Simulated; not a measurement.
**Geometry relaxation of W3N (part 1 of 2)**

The run: geometry relaxation of W3N (slab, 4 atoms in the cell). Method and program: DFT PBE, scalar-relativistic, plane waves, PAW, PAW set soft_1, no spin polarisation.

The structure derives from an entry of the Crystallography Open Database. The input holds or restrains some coordinates. Forces given for the steps count only the free coordinates. Figures and captions count atoms from 1; the log counts them from 0 in places.

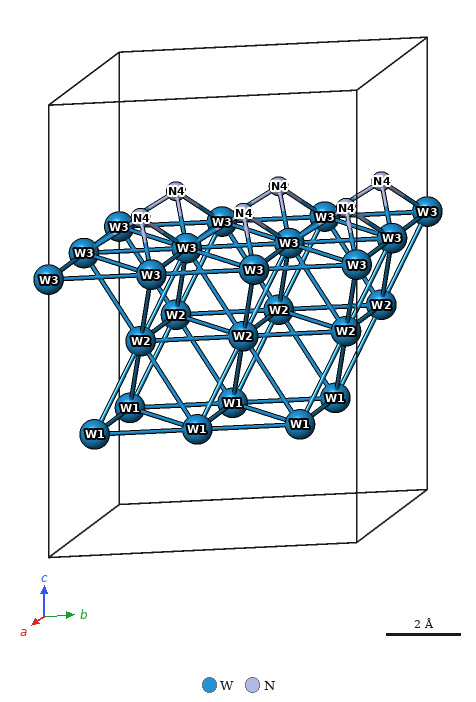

Fig. 1: The input geometry (ball-and-stick view of the 2 × 3 repeat of the cell, with the vacuum cut short, seen slightly off an axis; atoms are numbered from 1 in the order of the input). An atom can appear more than once, as a periodic image.

The input:
```yaml
crystal:
  lattice:
    - [2.8547213222, 0.0, 0.0]
    - [-1.4273606611, 2.4722611858, 0.0]
    - [0.0, 0.0, 20.19734231]
  atoms:
    - { symbol: W, position: [0.6666666667, 0.3333333333, 0.1980458586] }
    - { symbol: W, position: [0.3333333333, 0.6666666667, 0.3143385334] }
    - { symbol: W, position: [0.0, 0.0, 0.4306181564] }
    - { symbol: "N", position: [0.3333333333, 0.6666666667, 0.4880514554] }
basis:
  ecutwfc: 420
kpoints:
  mp_grid: { grid: [9, 9, 1] }
hamiltonian:
  xc: pbe
  pseudopotentials: { kind: paw, paw: { folder: soft_1 } }
scf:
  occupations: { method: gaussian, width: 0.1 }
output:
  forces: true
  eigenvalues: true
  write_density: true
  write_potential: true
  elf: true
  volumetric_format: npy
relax:
  adjacent_minimum: "off"
  f_tol: 0.025
  max_steps: 16
  constraints: [{ sites: [0, 1, 2] }, { sites: [3], fix: xy }]
efield:
  axis: 3
  dipole_correction: true
  ramp_width: 0.04
```

Command:
```bash
dft run input.yaml --threads 1 --pin off --max-ram 3072MiB --backend cpu --events-out ev --progress --plain --runs-dir out
```

Output:
```
Engine: dft, x86_64-unknown-linux-gnu
Pseudopotentials: kind: paw
Pseudopotential: W, paw, valence charge 14, recommended cutoff 420 eV (normal), [file]
Pseudopotential: N, paw, valence charge 5, recommended cutoff 420 eV (normal), [file]
Functional definition: PBE
  parameter kappa = 0.804
  parameter beta = 0.06672455060314922
  exchange = pbe_x(kappa = kappa, mu = beta*pi^2/3)
  correlation = pbe_c(beta = beta)
Crystal: 4 atoms, lattice volume = 142.545 Å³
Basis set: ecut = 420 eV, 2791 PW (Γ), exchange–correlation on 40×40×288 points (8 copies of the dense FFT grid, shifted against one another)
Bands: 29, of which v1, the nominal top of the filled ones, is band 24 counted from 1 (23 counted from 0)
Symmetry: 6 space group operations
Space group: P3m1 (ITA 156), of the structure as read, at distance tolerance 5.2e-5 Å
k-points: 12 of 81 (time reversal used)
Non-local potential: W, projectors of the file, l = 0: 3, l = 1: 2, l = 2: 2, l = 3: 1
Non-local potential: N, projectors of the file, l = 0: 2, l = 1: 2, l = 2: 1
PAW form: soft (Blöchl's): semilocal exchange-correlation on the pseudo side does not see the compensation charge
PAW one-centre angular grid: W, 590 points (default); XC on 64 Gauss nodes
PAW one-centre angular grid: N, 110 points (default); XC on 64 Gauss nodes
Initial density: superposition of atomic densities (neutral atoms: chi_scale 0, normalization atom)
Initial wavefunctions: pseudopotential atomic-orbital guess
Functional: x = pbe(κ = 0.804, μ = 0.2195149727645171), c = pbe(β = 0.06672455060314922)
SCF iter   1: F=—  HF=-31541.694279 eV  |F-HF|=—  |Δ(HF+E_count)|=         —  Δρ=7.60e-2  dr2=3.45e1  ethr=3.10e-3  p=-0.000 e·Å  D=-1.63e-6 V/Å  ΔV_dip=0.00 eV  dr2_dipole=1.55e1  V_vac-E_F(+/−)=7.45/7.45 eV  ⟨swp⟩=7.5  Hψ=1709  notcnv=0
efield: sawtooth ramp at fractional position 0.8230 (placed from the atoms, in the widest stretch of the axis that holds none; the zero of the levels goes with the place), width 0.0400; the density the first Hamiltonian is built on has a dipole p = -0.000 e·Å; the dipole correction subtracts the counter field D = -1.63e-6 V/Å, which shifts the + side's vacuum level by +0.00 eV against the − side's; the planar-averaged density in the ramp window peaks in size at 2.8e-6 e/Å³
preconditioner: auto → LDOS  [metal: Δε(μ)=0.057 eV  Ē_g=6.670 eV  σ=0.100 eV  W_gap=0.31  n_scr=14 (ndim 8)  ℏωp=14.9 eV  f_vac=0.533  D(μ)=5.85/eV (n_scr^D=58)  β→1.0]
SCF iter   2: F=—  HF=-31539.174462 eV  |F-HF|=—  |Δ(HF+E_count)|=    2.52e0  Δρ=2.49e-2  dr2=1.93e0  ethr=3.10e-3  p=-0.045 e·Å  D=-5.68e-2 V/Å  ΔV_dip=1.15 eV  dr2_dipole=7.95e-2  V_vac-E_F(+/−)=6.09/4.95 eV  ⟨swp⟩=3.3  Hψ=955  notcnv=0  defer=4
SCF iter   3: F=—  HF=-31539.242248 eV  |F-HF|=—  |Δ(HF+E_count)|=   6.78e-2  Δρ=1.34e-2  dr2=6.15e-1  ethr=3.10e-3  p=-0.046 e·Å  D=-5.85e-2 V/Å  ΔV_dip=1.18 eV  dr2_dipole=2.33e-2  V_vac-E_F(+/−)=6.55/5.37 eV  ⟨swp⟩=3.2  Hψ=733  notcnv=0  defer=3
SCF iter   4: F=—  HF=-31539.129429 eV  |F-HF|=—  |Δ(HF+E_count)|=   1.13e-1  Δρ=3.22e-3  dr2=7.47e-2  ethr=1.31e-3  p=-0.056 e·Å  D=-7.07e-2 V/Å  ΔV_dip=1.43 eV  dr2_dipole=2.20e-2  V_vac-E_F(+/−)=6.52/5.09 eV  ⟨swp⟩=3.1  Hψ=661  notcnv=0  defer=2
SCF iter   5: F=—  HF=-31539.127784 eV  |F-HF|=—  |Δ(HF+E_count)|=   1.65e-3  Δρ=1.17e-3  dr2=9.34e-3  ethr=1.59e-4  p=-0.052 e·Å  D=-6.57e-2 V/Å  ΔV_dip=1.33 eV  dr2_dipole=3.27e-3  V_vac-E_F(+/−)=6.50/5.18 eV  ⟨swp⟩=2.0  Hψ=491  notcnv=0  defer=2
SCF iter   6: F=—  HF=-31539.128286 eV  |F-HF|=—  |Δ(HF+E_count)|=   5.03e-4  Δρ=3.31e-4  dr2=1.76e-4  ethr=1.99e-5  p=-0.050 e·Å  D=-6.36e-2 V/Å  ΔV_dip=1.29 eV  dr2_dipole=1.45e-5  V_vac-E_F(+/−)=6.50/5.21 eV  ⟨swp⟩=1.9  Hψ=427  notcnv=0  defer=2
SCF iter   7: F=—  HF=-31539.128281 eV  |F-HF|=—  |Δ(HF+E_count)|=   5.30e-6  Δρ=8.80e-5  dr2=7.25e-5  ethr=3.73e-7  p=-0.050 e·Å  D=-6.39e-2 V/Å  ΔV_dip=1.29 eV  dr2_dipole=3.26e-5  V_vac-E_F(+/−)=6.50/5.21 eV  ⟨swp⟩=3.0  Hψ=677  notcnv=0  defer=2
SCF iter   8: F=-31539.128285 eV  HF=-31539.128284 eV  |F-HF|=1.00e-6  |Δ(HF+E_count)|=   3.43e-6  Δρ=3.18e-5  dr2=1.79e-6  ethr=3.32e-8  p=-0.051 e·Å  D=-6.42e-2 V/Å  ΔV_dip=1.30 eV  dr2_dipole=2.42e-7  V_vac-E_F(+/−)=6.50/5.20 eV  ⟨swp⟩=16.2  Hψ=3619  notcnv=0
SCF 1 converged in 8 iterations: F = -31539.128285 eV  dr2 = 1.79e-6
  greatest PAW one-centre occupation: 0.999 electrons in one spin orbital (limit 2), on the W atom at site 2 (counted from 0), in its partial waves of l = 0
relax step   1: F+E_penalty+E_count = -31539.12828537 eV  Δ(F+E_penalty+E_count) = +0.000e0 eV  max|allowed force component| = 1.863e0 eV/Å  Δτ_max = 0.0000 Å  (8 SCF iters, dr2 threshold 1.56e-5 eV, accepted)
Initial density: handed on by an earlier stage of this run
Initial wavefunctions: those handed on with the density
iter 1 solved again at ethr=1.65e-4 eV; its pass at ethr=3.10e-3 eV (dr2=7.77e-2 eV) is discarded
SCF iter   1: F=—  HF=-31539.237364 eV  |F-HF|=—  |Δ(HF+E_count)|=         —  Δρ=5.37e-3  dr2=6.75e-2  ethr=1.65e-4  p=-0.051 e·Å  D=-6.42e-2 V/Å  ΔV_dip=1.30 eV  dr2_dipole=1.70e-2  V_vac-E_F(+/−)=6.51/5.21 eV  ⟨swp⟩=2.0  Hψ=1351  notcnv=0  defer=2
efield: sawtooth ramp at fractional position 0.8230 (handed on by an earlier solve), width 0.0400; the density the first Hamiltonian is built on has a dipole p = -0.051 e·Å; the dipole correction subtracts the counter field D = -6.42e-2 V/Å, which shifts the + side's vacuum level by +1.30 eV against the − side's; the planar-averaged density in the ramp window peaks in size at 5.0e-6 e/Å³
preconditioner: auto → LDOS  [metal: Δε(μ)=0.026 eV  Ē_g=6.097 eV  σ=0.100 eV  W_gap=0.15  n_scr=14 (ndim 8)  ℏωp=14.9 eV  f_vac=0.545  D(μ)=4.72/eV (n_scr^D=14)  β→1.0]
SCF iter   2: F=—  HF=-31539.224877 eV  |F-HF|=—  |Δ(HF+E_count)|=   1.25e-2  Δρ=3.41e-3  dr2=1.23e-2  ethr=1.44e-4  p=-0.031 e·Å  D=-3.98e-2 V/Å  ΔV_dip=0.80 eV  dr2_dipole=5.41e-5  V_vac-E_F(+/−)=6.02/5.21 eV  ⟨swp⟩=2.5  Hψ=537  notcnv=0  defer=2
SCF iter   3: F=—  HF=-31539.221320 eV  |F-HF|=—  |Δ(HF+E_count)|=   3.56e-3  Δρ=4.64e-4  dr2=5.28e-4  ethr=2.62e-5  p=-0.037 e·Å  D=-4.71e-2 V/Å  ΔV_dip=0.95 eV  dr2_dipole=1.61e-5  V_vac-E_F(+/−)=6.16/5.21 eV  ⟨swp⟩=2.8  Hψ=532  notcnv=0  defer=2
SCF iter   4: F=-31539.221256 eV  HF=-31539.221264 eV  |F-HF|=8.76e-6  |Δ(HF+E_count)|=   5.56e-5  Δρ=8.60e-5  dr2=2.17e-5  ethr=2.13e-7  p=-0.037 e·Å  D=-4.65e-2 V/Å  ΔV_dip=0.94 eV  dr2_dipole=1.16e-6  V_vac-E_F(+/−)=6.15/5.21 eV  ⟨swp⟩=17.8  Hψ=4021  notcnv=0
SCF 2 converged in 4 iterations: F = -31539.221256 eV  dr2 = 2.17e-5
relax step   2: F+E_penalty+E_count = -31539.22125569 eV  Δ(F+E_penalty+E_count) = -9.297e-2 eV  max|allowed force component| = 4.007e-1 eV/Å  Δτ_max = 0.0814 Å  (4 SCF iters, dr2 threshold 1.00e-4 eV, accepted)
SCF iter   1: F=—  HF=-31539.226893 eV  |F-HF|=—  |Δ(HF+E_count)|=         —  Δρ=1.48e-3  dr2=7.09e-3  ethr=9.63e-5  p=-0.037 e·Å  D=-4.65e-2 V/Å  ΔV_dip=0.94 eV  dr2_dipole=1.66e-3  V_vac-E_F(+/−)=6.15/5.21 eV  ⟨swp⟩=2.0  Hψ=729  notcnv=0  defer=5
efield: sawtooth ramp at fractional position 0.8230 (handed on by an earlier solve), width 0.0400; the density the first Hamiltonian is built on has a dipole p = -0.037 e·Å; the dipole correction subtracts the counter field D = -4.65e-2 V/Å, which shifts the + side's vacuum level by +0.94 eV against the − side's; the planar-averaged density in the ramp window peaks in size at 5.1e-6 e/Å³
preconditioner: auto → LDOS  [metal: Δε(μ)=0.055 eV  Ē_g=6.136 eV  σ=0.100 eV  W_gap=0.30  n_scr=14 (ndim 8)  ℏωp=14.9 eV  f_vac=0.546  D(μ)=4.78/eV (n_scr^D=14)  β→1.0]
SCF iter   2: F=—  HF=-31539.225755 eV  |F-HF|=—  |Δ(HF+E_count)|=   1.14e-3  Δρ=9.54e-4  dr2=9.88e-4  ethr=1.51e-5  p=-0.031 e·Å  D=-3.96e-2 V/Å  ΔV_dip=0.80 eV  dr2_dipole=3.78e-5  V_vac-E_F(+/−)=6.01/5.21 eV  ⟨swp⟩=2.6  Hψ=577  notcnv=0  defer=5
SCF iter   3: F=—  HF=-31539.225503 eV  |F-HF|=—  |Δ(HF+E_count)|=   2.52e-4  Δρ=1.46e-4  dr2=6.00e-5  ethr=2.10e-6  p=-0.033 e·Å  D=-4.18e-2 V/Å  ΔV_dip=0.84 eV  dr2_dipole=7.07e-7  V_vac-E_F(+/−)=6.05/5.21 eV  ⟨swp⟩=2.8  Hψ=547  notcnv=0  defer=5
SCF iter   4: F=-31539.225500 eV  HF=-31539.225501 eV  |F-HF|=1.42e-6  |Δ(HF+E_count)|=   1.61e-6  Δρ=2.81e-5  dr2=3.37e-6  ethr=2.14e-8  p=-0.033 e·Å  D=-4.16e-2 V/Å  ΔV_dip=0.84 eV  dr2_dipole=2.98e-7  V_vac-E_F(+/−)=6.04/5.20 eV  ⟨swp⟩=19.0  Hψ=3749  notcnv=0
SCF 3 converged in 4 iterations: F = -31539.225500 eV  dr2 = 3.37e-6
relax step   3: F+E_penalty+E_count = -31539.22550001 eV  Δ(F+E_penalty+E_count) = -4.244e-3 eV  max|allowed force component| = 2.207e-3 eV/Å  Δτ_max = 0.0211 Å  (4 SCF iters, dr2 threshold 1.00e-5 eV, accepted)
iter 1 solved again at ethr=7.18e-9 eV; its pass at ethr=3.10e-3 eV (dr2=3.37e-6 eV) is discarded
SCF iter   1: F=—  HF=-31539.225506 eV  |F-HF|=—  |Δ(HF+E_count)|=         —  Δρ=2.81e-5  dr2=3.37e-6  ethr=7.18e-9  p=-0.033 e·Å  D=-4.16e-2 V/Å  ΔV_dip=0.84 eV  dr2_dipole=3.02e-7  V_vac-E_F(+/−)=6.04/5.20 eV  ⟨swp⟩=1.0  Hψ=984  notcnv=0
efield: sawtooth ramp at fractional position 0.8230 (handed on by an earlier solve), width 0.0400; the density the first Hamiltonian is built on has a dipole p = -0.033 e·Å; the dipole correction subtracts the counter field D = -4.16e-2 V/Å, which shifts the + side's vacuum level by +0.84 eV against the − side's; the planar-averaged density in the ramp window peaks in size at 5.4e-6 e/Å³
preconditioner: auto → LDOS  [metal: Δε(μ)=0.055 eV  Ē_g=6.138 eV  σ=0.100 eV  W_gap=0.30  n_scr=14 (ndim 8)  ℏωp=14.9 eV  f_vac=0.546  D(μ)=4.73/eV (n_scr^D=14)  β→1.0]
SCF iter   2: F=—  HF=-31539.225503 eV  |F-HF|=—  |Δ(HF+E_count)|=   3.02e-6  Δρ=1.02e-5  dr2=5.83e-7  ethr=7.17e-9  p=-0.033 e·Å  D=-4.16e-2 V/Å  ΔV_dip=0.84 eV  dr2_dipole=3.10e-8  V_vac-E_F(+/−)=6.04/5.20 eV  ⟨swp⟩=2.4  Hψ=486  notcnv=0
SCF iter   3: F=—  HF=-31539.225503 eV  |F-HF|=—  |Δ(HF+E_count)|=   1.43e-7  Δρ=7.06e-6  dr2=1.92e-7  ethr=1.24e-9  p=-0.033 e·Å  D=-4.16e-2 V/Å  ΔV_dip=0.84 eV  dr2_dipole=1.95e-9  V_vac-E_F(+/−)=6.04/5.20 eV  ⟨swp⟩=2.0  Hψ=528  notcnv=0
SCF iter   4: F=-31539.225503 eV  HF=-31539.225503 eV  |F-HF|=1.02e-10  |Δ(HF+E_count)|=   3.20e-8  Δρ=1.11e-6  dr2=9.59e-9  ethr=2.13e-10  p=-0.033 e·Å  D=-4.16e-2 V/Å  ΔV_dip=0.84 eV  dr2_dipole=6.72e-10  V_vac-E_F(+/−)=6.04/5.20 eV  ⟨swp⟩=11.9  Hψ=2850  notcnv=0
SCF 4 converged in 4 iterations: F = -31539.225503 eV  dr2 = 9.59e-9
relax step   4: F+E_penalty+E_count = -31539.22550297 eV  Δ(F+E_penalty+E_count) = -2.962e-6 eV  max|allowed force component| = 1.271e-3 eV/Å  Δτ_max = 0.0000 Å  (4 SCF iters, accepted)
```

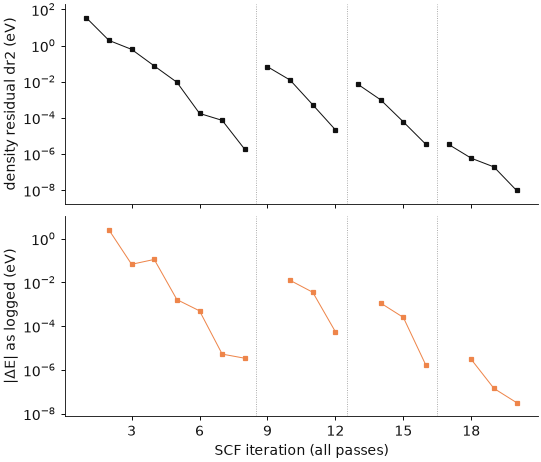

Fig. 2: Convergence of the self-consistent field: density residual dr2 and size of the energy change against the SCF iteration. The dotted lines part the SCF passes of the relaxation: geometry steps, rejected trials and re-solves on a re-selected basis. The passes take 8, 4, 4 and 4 iterations.

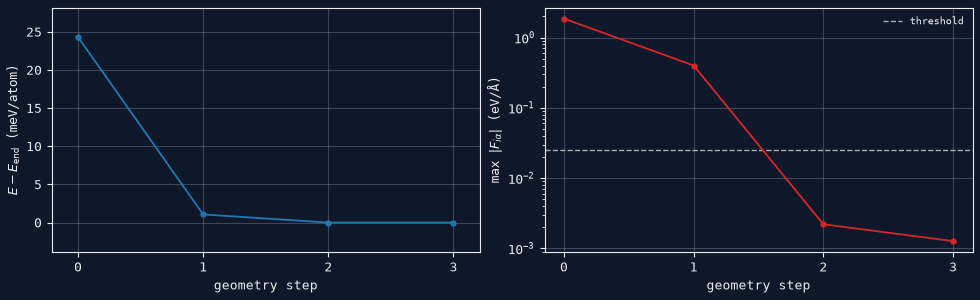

Fig. 3: Progress of the restrained relaxation, step by step (the first geometry is step 0 here and step 1 in the log).

The PBE relaxation behind this (4 atoms in its input) took 65 s (wall time) on one thread of AMD EPYC 7571, with a peak memory of 0.41 GiB. The host was shared with other jobs. The program was a development build.
